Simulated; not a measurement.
# Moving the knobs of a GW run on Ta3N5 (Cmcm)

A base run on Ta3N5 (Cmcm), then changed inputs.

Method: G0W0 on LDA, plane waves, PAW; PAW set soft_1.

## Step 1: Set-up

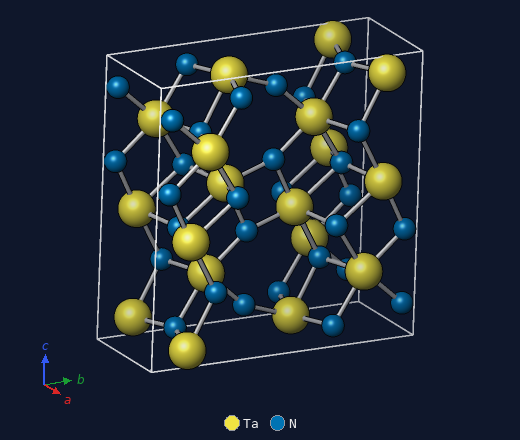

Start, viewed slightly off an axis; tantalum yellow, nitrogen blue. This picture shows the conventional cell, with its axes. Some periodic images of atoms are drawn too.

Coordinates:

```xyz
16
Lattice="1.9431 -5.1059 0.0000 1.9431 5.1059 0.0000 0.0000 0.0000 10.2624" Properties=species:S:1:pos:R:3 pbc="T T T"
Ta    1.9431   -3.0932    2.5656
Ta    1.9431    3.0932    7.6968
Ta    1.9431   -3.7319    5.7373
Ta    1.9431    3.7319    0.6061
Ta    1.9431    3.7319    4.5251
Ta    1.9431   -3.7319    9.6563
N     1.9431    2.6879    2.5656
N     1.9431   -2.6879    7.6968
N     1.9431   -4.6258    1.2263
N     1.9431    4.6258    6.3575
N     1.9431    4.6258    9.0361
N     1.9431   -4.6258    3.9049
N     1.9431   -1.9543    0.7572
N     1.9431    1.9543    5.8884
N     1.9431    1.9543    9.5052
N     1.9431   -1.9543    4.3740
```

The cell and positions come from the Crystallography Open Database and are kept as given unless a step says otherwise. Spin-orbit coupling is left out unless a step names it.

## Step 2: The base run: 4×4×2 mesh, 462 empty bands, screening to 100 eV, PAW set soft_1 files

G0W0 replaces the xc potential by the self-energy, built once from these orbitals. Only a window of levels is corrected, while the sums run over the empty bands that the input names. This step takes PAW set soft_1 files.

input.yaml reads:

```yaml
crystal:
  lattice:
    - [1.9431, -5.1059, 0.0]
    - [1.9431, 5.1059, 0.0]
    - [0.0, 0.0, 10.2624]
  atoms:
    - { symbol: Ta, position: [0.8029, 0.1971, 0.25] }
    - { symbol: Ta, position: [0.1971, 0.8029, 0.75] }
    - { symbol: Ta, position: [0.86545, 0.13455, 0.55906] }
    - { symbol: Ta, position: [0.13455, 0.86545, 0.05906] }
    - { symbol: Ta, position: [0.13455, 0.86545, 0.44094] }
    - { symbol: Ta, position: [0.86545, 0.13455, 0.94094] }
    - { symbol: "N", position: [0.23678, 0.76322, 0.25] }
    - { symbol: "N", position: [0.76322, 0.23678, 0.75] }
    - { symbol: "N", position: [0.95299, 0.04701, 0.11949] }
    - { symbol: "N", position: [0.04701, 0.95299, 0.61949] }
    - { symbol: "N", position: [0.04701, 0.95299, 0.88051] }
    - { symbol: "N", position: [0.95299, 0.04701, 0.38051] }
    - { symbol: "N", position: [0.69138, 0.30862, 0.07378] }
    - { symbol: "N", position: [0.30862, 0.69138, 0.57378] }
    - { symbol: "N", position: [0.30862, 0.69138, 0.92622] }
    - { symbol: "N", position: [0.69138, 0.30862, 0.42622] }
kpoints:
  mp_grid: { grid: [4, 4, 2] }
hamiltonian:
  xc: lda
  pseudopotentials: { kind: paw, paw: { folder: soft_1 }, xc_functional: pbe }
scf:
  occupations: { method: fixed }
gw:
  n_empty_bands: 462
  ecut_chi: 100
  qp_bands: [v4, c4]
  qp_kpoints: band_edges
  screening: { model: contour_deformation }
```

On the command line:

```
> dft run input.yaml --threads 2 --pin off --max-ram 92160MiB --backend cuda --events-out ev --progress --plain --runs-dir out --devices 1 --max-vram 13GiB
```

Numbers of over 12 decimals in the logs are rounded to 6 here.

What it wrote:

```text
GPUs: using 1 of 1 available (devices: 1).
Engine: dft, x86_64-unknown-linux-gnu
Pseudopotentials: kind: paw
Pseudopotential: Ta, paw, valence charge 13, recommended cutoff 420 eV (normal), soft_1/Ta.paw
Pseudopotential: N, paw, valence charge 5, recommended cutoff 420 eV (normal), soft_1/N.paw
Functional definition: SPW92
  exchange = slater_x
  correlation = pw_c
device memory: the entry about to start is reckoned to put 3.2 GiB on a device that reports 52.3 GiB free (of which the cap on the GPU budget leaves the run 13.0 GiB)
GPU FFT provider: cuFFT
GPU libraries: cuBLAS 13.8.2, cuFFT 12.4.0, cuSOLVER 12.3.4
Crystal: 16 atoms, lattice volume = 203.632 Å³
Basis set: ecut = 420 eV, 3985 PW (Γ)
Bands: 80, of which v1, the nominal top of the filled ones, is band 64 counted from 1 (63 counted from 0)
Symmetry: 8 space group operations
Space group: Cmcm (ITA 63), of the structure as read, at distance tolerance 5.9e-5 Å
k-points: 14 of 32
Non-local potential: Ta, projectors of the file, l = 0: 3, l = 1: 2, l = 2: 2, l = 3: 1
Non-local potential: N, projectors of the file, l = 0: 2, l = 1: 2, l = 2: 1
PAW form: soft (Blöchl's): semilocal exchange-correlation on the pseudo side does not see the compensation charge
PAW frozen core: Ta, regenerated for the run's functional, and the local potential with it (the file was generated under x = pbe(κ = 0.804, μ = 0.219515), c = pbe(β = 0.066725))
PAW frozen core: N, regenerated for the run's functional, and the local potential with it (the file was generated under x = pbe(κ = 0.804, μ = 0.219515), c = pbe(β = 0.066725))
PAW one-centre angular grid: Ta, 590 points (default); XC on 64 Gauss nodes
PAW one-centre angular grid: N, 110 points (default); XC on 64 Gauss nodes
Initial density: superposition of atomic densities (chi_scale 0.1, normalization cell, long waves kept (reshape's long-wave potential 0.01 eV rms))
Initial wavefunctions: pseudopotential atomic-orbital guess
GPU buffer pool allocated for 115200 grid points (all kernels)
GPU transforms: local potential and band sums: pruned to the plane-wave sphere, on 40×40×72
Functional: x = slater, c = lda
SCF iter   1: F=—  HF=-61864.970500 eV  |F-HF|=—  |Δ(HF+E_count)|=         —  Δρ=1.10e-1  dr2=2.80e1  ethr=3.10e-3  ⟨swp⟩=4.5  Hψ=3833  notcnv=0  defer=190
preconditioner: auto → Resta (q_TF=auto, 2.525 Å⁻¹)  ε∞=6.3  [insulator: Δε(μ)=2.655 eV  Ē_g=10.129 eV  n_scr=56 (ndim 8)  ℏωp=23.3 eV  f_vac=0.013  ε∞_Penn≈6.3]
SCF iter   2: F=—  HF=-61858.267622 eV  |F-HF|=—  |Δ(HF+E_count)|=    6.70e0  Δρ=4.41e-2  dr2=2.58e0  ethr=3.10e-3  ⟨swp⟩=2.8  Hψ=2006  notcnv=0  defer=183
SCF iter   3: F=—  HF=-61857.720284 eV  |F-HF|=—  |Δ(HF+E_count)|=   5.47e-1  Δρ=2.26e-2  dr2=9.08e-1  ethr=2.01e-3  ⟨swp⟩=2.0  Hψ=1340  notcnv=0  defer=195
[...]
E_local      = -7373.115048  (includes V_loc(G=0)·N_el)
  E_nonlocal   = 335.132949
  E_hartree    = 2690.418017
  E_xc         = -2490.039322
  E_vxc        = -2141.640112  (∫ρ·V_xc dr)
  E_paw        = -49534.980711  (= ΣΔE_a)
  E_vpaw       = -857.478623  (= ΣTr[D̂ρ^β])
  E_aug_tail   = 0.009281  (compensation charges beyond the density's cutoff)
  E_ewald      = -9103.438537
  E_core_change = 2.354423  (= ΣΔE_core)
  E_smearing   = -0.000000  (= −TS)
  E_closure    = -0.000000  (closes the sum)
  Σ components = -61857.427208   (vs F -61857.427208, Δ=0.00e0)
--- Band table (eV; the first three rows and the last of 14) ---
  k-point 0: bands = [... 60 lower, 10.7078, 11.0238, 11.2545, 11.5047, 12.9008, 13.2184, 13.6041, 13.9085, ... 12 higher]
  k-point 1: bands = [... 60 lower, 10.8162, 10.8162, 10.9880, 10.9880, 13.0907, 13.0907, 13.9806, 13.9806, ... 12 higher]
  k-point 2: bands = [... 60 lower, 10.6254, 10.7514, 10.9152, 11.4205, 13.4283, 14.0203, 14.1446, 14.3602, ... 12 higher]
  k-point 13: bands = [... 60 lower, 10.3415, 10.3415, 10.9425, 10.9425, 13.0375, 13.0375, 14.1739, 14.1739, ... 12 higher]
--- G₀W₀: contour deformation, 7 samples at zero and on the imaginary axis and 1 off it, 32 q-points, 462 empty bands' worth ---
  eigenvalues of the whole cell's RPA ε∞ on this k-mesh (on a slab, of 1 + 4πα/V) = 10.9162, 10.9216, 14.1183; static W/v taken at q = 0 is 0.081359
  gw.qp_kpoints: band_edges: 13 of 14 stored k-points solved, in 1 pass; an edge of the gap read off the rows below is read off those points alone
    valence top: of the k-points left out ik 7 came nearest to being solved in a further pass, in band 64 (counted from 1, as in the quasiparticle table): it holds the edge there only if its correction is more favourable than any solved in that band by at least 0.859 eV; those differ by 0.091 eV
    conduction bottom: of the k-points left out ik 7 came nearest to being solved in a further pass, in band 66 (counted from 1, as in the quasiparticle table): it holds the edge there only if its correction is more favourable than any solved in that band by at least 1.112 eV; those differ by 0.068 eV
    ik  band        ε_KS         Σx   Σc(E_QP)       V_xc       Z   E_QP_lin       E_QP  E_QP is
     0    61     10.7078   -21.2017     2.9526   -18.3672  0.7440    10.8257    10.8260  root
     0    62     11.0238   -21.5509     2.9956   -18.7081  0.7440    11.1763    11.1767  root
     0    63     11.2545   -22.4630     3.0744   -19.5998  0.7511    11.4651    11.4658  root
     0    64     11.5047   -21.3368     2.5757   -18.9846  0.7504    11.7274    11.7282  root
     0    65     12.9008   -13.2976    -4.6296   -18.7893  0.7755    13.7788    13.7629  root
     0    66     13.2184   -13.7802    -4.4944   -19.1456  0.7715    14.1063    14.0894  root
     0    67     13.6041   -13.5220    -4.5719   -18.9585  0.7716    14.4859    14.4688  root
     0    68     13.9085   -13.1560    -5.1597   -19.2155  0.7633    14.8301    14.8083  root
[...]
13    65     13.0375   -13.5669    -4.4617   -18.8760  0.7723    13.9004    13.8848  root
    13    66     13.0375   -13.5669    -4.4617   -18.8760  0.7723    13.9004    13.8848  root
    13    67     14.1739   -13.2006    -4.4919   -18.5400  0.7671    15.0385    15.0213  root
    13    68     14.1739   -13.2006    -4.4919   -18.5400  0.7671    15.0385    15.0213  root
[key lines of the parts left out:]
SCF converged after 11 iterations
Free energy (F): -61857.427208 eV
Fermi energy:    11.504656 eV
```

Elapsed: 37 s, on 1 × NVIDIA H100 80GB HBM3 (shared by 6 runs) with 2 threads of AMD EPYC 7R13 (Zen 3), shared host; peak memory 2.1 GiB; 43 s of CPU time.

In the SCF lines HF is the Harris–Foulkes energy and dr2 the Hartree energy of the density residual, in eV; the loop may stop once dr2 is under the threshold and the program's other checks hold. Hψ counts applications of the Hamiltonian.

Numbers from this step:

| Quantity | Value |
| --- | --- |
| bands summed | 526 |
| RPA ε∞ on this mesh (eigenvalues) | 10.92, 10.92, 14.12 |
| plane waves in the screening matrix | 475 |
| q-points in the mesh | 32 |
| G0W0 gap on the mesh | 1.773 eV |
| k of the valence top | 0, 0, 0 |
| k of the conduction bottom | -0.5, -0.5, 0 |
| starting gap on the mesh | 1.155 eV |
| Z at the valence top | 0.7504 |
| Z at the conduction bottom | 0.7788 |
| least direct G0W0 gap on the computed points | 2.002 eV |

The gap on the mesh goes from 1.16 eV to 1.77 eV, a correction of +0.62 eV. Between the two edge states, bare exchange in place of the xc potential would open the gap by 7.80 eV, and correlation takes back 7.18 eV.

## Step 3: Variant: potentials

Other atomic data (norm-conserving) test the pseudisation: the cutoff goes from 420 to 1142.88 eV, with the same valence electrons.

This step: G0W0 on LDA, plane waves, norm-conserving pseudopotentials.

Edit input.yaml of step 2 so:

```diff
@@ -26,3 +26,3 @@
   xc: lda
-  pseudopotentials: { kind: paw, paw: { folder: soft_1 }, xc_functional: pbe }
+  pseudopotentials: { kind: nc }
 scf:
```

What it wrote:

```text
GPUs: using 1 of 1 available (devices: 1).
[...]
GPU FFT provider: cuFFT
GPU libraries: cuBLAS 13.8.2, cuFFT 12.4.0, cuSOLVER 12.3.4
Crystal: 16 atoms, lattice volume = 203.632 Å³
Basis set: ecut = 1142.878222 eV, 17883 PW (Γ)
Bands: 80, of which v1, the nominal top of the filled ones, is band 64 counted from 1 (63 counted from 0)
Symmetry: 8 space group operations
[...]
k-points: 14 of 32
[...]
GPU buffer pool allocated for 491520 grid points (all kernels)
[...]
SCF iter   1: F=—  HF=-13487.273150 eV  |F-HF|=—  |Δ(HF+E_count)|=         —  Δρ=1.19e-1  dr2=3.24e1  ethr=3.10e-3  ⟨swp⟩=5.7  Hψ=4152  notcnv=0  defer=172
[...]
SCF iter  12: F=-13478.699668 eV  HF=-13478.699668 eV  |F-HF|=4.38e-9  |Δ(HF+E_count)|=   1.34e-9  Δρ=2.03e-6  dr2=1.06e-8  ethr=7.81e-11  ⟨swp⟩=3.1  Hψ=2600  notcnv=0
SCF 1 converged in 12 iterations: F = -13478.699668 eV  dr2 = 1.06e-8
[...]
0    61     10.6643   -21.1879     2.9685   -18.3442  0.7444    10.7888    10.7890  root
     0    62     10.9805   -21.5140     3.0150   -18.6623  0.7445    11.1433    11.1438  root
     0    63     11.2001   -22.4645     3.0996   -19.5831  0.7516    11.4176    11.4184  root
     0    64     11.4599   -21.2820     2.6000   -18.9184  0.7508    11.6955    11.6963  root
     0    65     12.8796   -13.2365    -4.7060   -18.7895  0.7754    13.7415    13.7266  root
     0    66     13.1933   -13.7107    -4.5660   -19.1348  0.7715    14.0672    14.0513  root
     0    67     13.5810   -13.4642    -4.6425   -18.9598  0.7715    14.4502    14.4341  root
     0    68     13.8849   -13.0984    -5.2335   -19.2154  0.7633    14.7890    14.7685  root
[...]
13    65     13.0135   -13.5024    -4.5336   -18.8701  0.7723    13.8621    13.8475  root
    13    66     13.0135   -13.5024    -4.5336   -18.8701  0.7723    13.8621    13.8475  root
    13    67     14.1458   -13.1282    -4.5385   -18.5114  0.7672    15.0072    14.9905  root
    13    68     14.1458   -13.1282    -4.5385   -18.5114  0.7672    15.0072    14.9905  root
[key lines of the parts left out:]
SCF converged after 12 iterations
Free energy (F): -13478.699668 eV
Fermi energy:    11.459868 eV
```

The job ended after 2.1 min (1 × NVIDIA H100 80GB HBM3 (shared by 6 runs) with 2 threads; peak memory 4 GiB).

The G0W0 gap on the mesh is 1.769 eV.

Against the base:

```
setting            base          variant
  files  PAW set soft_1  norm-conserving
```

```
                                    quantity  variant   base
                    starting gap on the mesh    1.181  1.155
                        G0W0 gap on the mesh    1.769  1.773
least direct G0W0 gap on the computed points    1.998  2.002
                        Z at the valence top    0.751  0.750
                  Z at the conduction bottom    0.779  0.779
```

## Step 4: Variant: potentials

This step: G0W0 on LDA, plane waves, PAW.

Edit input.yaml of step 3 so:

```diff
@@ -26,3 +26,3 @@
   xc: lda
-  pseudopotentials: { kind: nc }
+  pseudopotentials: { kind: paw, source: dft }
 scf:
```

What it wrote:

```text
GPUs: using 1 of 1 available (devices: 1).
[...]
GPU FFT provider: cuFFT
GPU libraries: cuBLAS 13.8.2, cuFFT 12.4.0, cuSOLVER 12.3.4
Crystal: 16 atoms, lattice volume = 203.632 Å³
Basis set: ecut = 870 eV, 11833 PW (Γ)
Bands: 128, of which v1, the nominal top of the filled ones, is band 106 counted from 1 (105 counted from 0)
Symmetry: 8 space group operations
[...]
k-points: 14 of 32
[...]
GPU buffer pool allocated for 291600 grid points (all kernels)
[...]
SCF iter   1: F=—  HF=-102947.744013 eV  |F-HF|=—  |Δ(HF+E_count)|=         —  Δρ=1.07e-1  dr2=2.25e1  ethr=3.10e-3  ⟨swp⟩=4.9  Hψ=5399  notcnv=0  defer=274
[...]
SCF iter  12: F=-102941.975756 eV  HF=-102941.975756 eV  |F-HF|=7.90e-9  |Δ(HF+E_count)|=   5.17e-8  Δρ=2.88e-6  dr2=2.03e-8  ethr=4.72e-11  ⟨swp⟩=11.9  Hψ=6957  notcnv=0
SCF 1 converged in 12 iterations: F = -102941.975756 eV  dr2 = 2.03e-8
[...]
0   103     12.9623   -21.2996     2.9626   -18.4551  0.7444    13.0801    13.0803  root
     0   104     13.2852   -21.7317     3.0069   -18.8732  0.7444    13.4331    13.4335  root
     0   105     13.5066   -22.5321     3.0858   -19.6604  0.7515    13.7200    13.7207  root
     0   106     13.7687   -21.5553     2.5872   -19.1848  0.7509    13.9848    13.9854  root
     0   107     15.1509   -13.3325    -4.6429   -18.8127  0.7747    16.0032    15.9882  root
     0   108     15.4691   -13.8185    -4.5074   -19.1739  0.7707    16.3332    16.3171  root
     0   109     15.8528   -13.5436    -4.5840   -18.9709  0.7709    16.7124    16.6961  root
     0   110     16.1583   -13.1711    -5.1794   -19.2277  0.7625    17.0562    17.0355  root
[...]
13   107     15.2866   -13.6023    -4.4730   -18.8993  0.7715    16.1254    16.1107  root
    13   108     15.2866   -13.6023    -4.4730   -18.8993  0.7715    16.1254    16.1107  root
    13   109     16.4264   -13.2721    -4.5000   -18.6008  0.7667    17.2716    17.2551  root
    13   110     16.4264   -13.2721    -4.5000   -18.6008  0.7667    17.2716    17.2551  root
[key lines of the parts left out:]
SCF converged after 12 iterations
Free energy (F): -102941.975756 eV
Fermi energy:    13.768717 eV
```

Elapsed: 2.6 min, on 1 × NVIDIA H100 80GB HBM3 (shared by 6 runs) with 2 threads; peak memory 3.5 GiB.

The G0W0 gap on the mesh is 1.738 eV.

Against the base:

```
setting            base   variant
  files  PAW set soft_1  hard PAW
```

```
                                    quantity  variant   base
                    starting gap on the mesh    1.140  1.155
                        G0W0 gap on the mesh    1.738  1.773
least direct G0W0 gap on the computed points    1.968  2.002
                        Z at the valence top    0.751  0.750
                  Z at the conduction bottom    0.778  0.779
```

## Step 5: Variant: frequency model

A plasmon pole stands in for the full frequency dependence of the screening; this run shows what that costs in accuracy.

This step: G0W0 on LDA, plane waves, PAW; PAW set soft_1.

Edit input.yaml of step 4 so:

```diff
@@ -26,3 +26,3 @@
   xc: lda
-  pseudopotentials: { kind: paw, source: dft }
+  pseudopotentials: { kind: paw, paw: { folder: soft_1 }, xc_functional: pbe }
 scf:
@@ -34,2 +34,2 @@
   qp_kpoints: band_edges
-  screening: { model: contour_deformation }
+  screening: { model: godby_needs }
```

What it wrote:

```text
GPUs: using 1 of 1 available (devices: 1).
[...]
GPU FFT provider: cuFFT
GPU libraries: cuBLAS 13.8.2, cuFFT 12.4.0, cuSOLVER 12.3.4
Crystal: 16 atoms, lattice volume = 203.632 Å³
Basis set: ecut = 420 eV, 3985 PW (Γ)
Bands: 80, of which v1, the nominal top of the filled ones, is band 64 counted from 1 (63 counted from 0)
Symmetry: 8 space group operations
[...]
k-points: 14 of 32
[...]
GPU buffer pool allocated for 115200 grid points (all kernels)
[...]
SCF iter   1: F=—  HF=-61864.970500 eV  |F-HF|=—  |Δ(HF+E_count)|=         —  Δρ=1.10e-1  dr2=2.80e1  ethr=3.10e-3  ⟨swp⟩=4.5  Hψ=3833  notcnv=0  defer=190
[...]
SCF iter  11: F=-61857.427208 eV  HF=-61857.427208 eV  |F-HF|=3.93e-8  |Δ(HF+E_count)|=   1.76e-7  Δρ=5.87e-6  dr2=8.34e-8  ethr=7.81e-11  ⟨swp⟩=11.8  Hψ=4074  notcnv=0
SCF 1 converged in 11 iterations: F = -61857.427208 eV  dr2 = 8.34e-8
[...]
0    61     10.7078   -21.2017     2.9938   -18.3672  0.7820    10.8670    10.8671  root
     0    62     11.0238   -21.5509     3.0412   -18.7081  0.7806    11.2221    11.2224  root
     0    63     11.2545   -22.4630     3.1340   -19.5998  0.7835    11.5250    11.5254  root
     0    64     11.5047   -21.3368     2.6333   -18.9846  0.7827    11.7855    11.7858  root
     0    65     12.9008   -13.2976    -4.6111   -18.7893  0.8137    13.7849    13.7814  root
     0    66     13.2184   -13.7802    -4.4602   -19.1456  0.8106    14.1268    14.1235  root
     0    67     13.6041   -13.5220    -4.5323   -18.9585  0.8118    14.5120    14.5083  root
     0    68     13.9085   -13.1560    -5.1031   -19.2155  0.8112    14.8700    14.8649  root
[...]
13    65     13.0375   -13.5669    -4.4338   -18.8760  0.8109    13.9162    13.9127  root
    13    66     13.0375   -13.5669    -4.4338   -18.8760  0.8109    13.9162    13.9127  root
    13    67     14.1739   -13.2006    -4.4393   -18.5400  0.8059    15.0759    15.0740  root
    13    68     14.1739   -13.2006    -4.4393   -18.5400  0.8059    15.0759    15.0740  root
[key lines of the parts left out:]
SCF converged after 11 iterations
Free energy (F): -61857.427208 eV
Fermi energy:    11.504656 eV
```

Wall time 74 s (1 × NVIDIA H100 80GB HBM3 (shared by 6 runs) with 2 threads); peak memory 2.9 GiB; 2.1 min of CPU time.

The G0W0 gap on the mesh is 1.725 eV.

Against the base:

```
        setting                 base       variant
frequency model  contour deformation  plasmon pole
```

```
                                    quantity  variant   base
                    starting gap on the mesh    1.155  1.155
                        G0W0 gap on the mesh    1.725  1.773
least direct G0W0 gap on the computed points    1.959  2.002
                        Z at the valence top    0.783  0.750
                  Z at the conduction bottom    0.815  0.779
```

## Step 6: What came out

```yaml
base: 1.77 eV, 37 s
potentials: 1.77 eV, 2.1 min
potentials: 1.74 eV, 2.6 min
frequency_model: 1.72 eV, 74 s
```

Potentials: the gap moves by −0.004 eV and the time by a factor of 3.4 (the plane-wave cutoff goes from 420 to 1142.88 eV). Potentials: the gap moves by −0.03 eV and the time by a factor of 4.3 (the plane-wave cutoff goes from 420 to 870 eV). Frequency model: the gap moves by −0.05 eV and the time by a factor of 2.0. All runs here use a coarse mesh and modest cutoffs; they test settings and are not final values. The many-body steps are scalar-relativistic: spin-orbit coupling is not in them.

[Paths, hosts, dates, memory and timing lines, banners, echoed tables and standing remarks are left out of the program output.]

[Logs are printed without paths, hosts, clocks, repeated set-up lines and the standing remarks that a program may print on its own settings, such as how far it seeks lower states.]

[Runs of the session that timed out or met a known fault of the program may be left out.]

[Cells called generated may have been cut or substituted from an entry of the Crystallography Open Database or the Materials Project.]

[Hosts, paths, dates, database ids (printed as entryN), source tags and the programs' standing remarks are cut or masked in the printed files.]
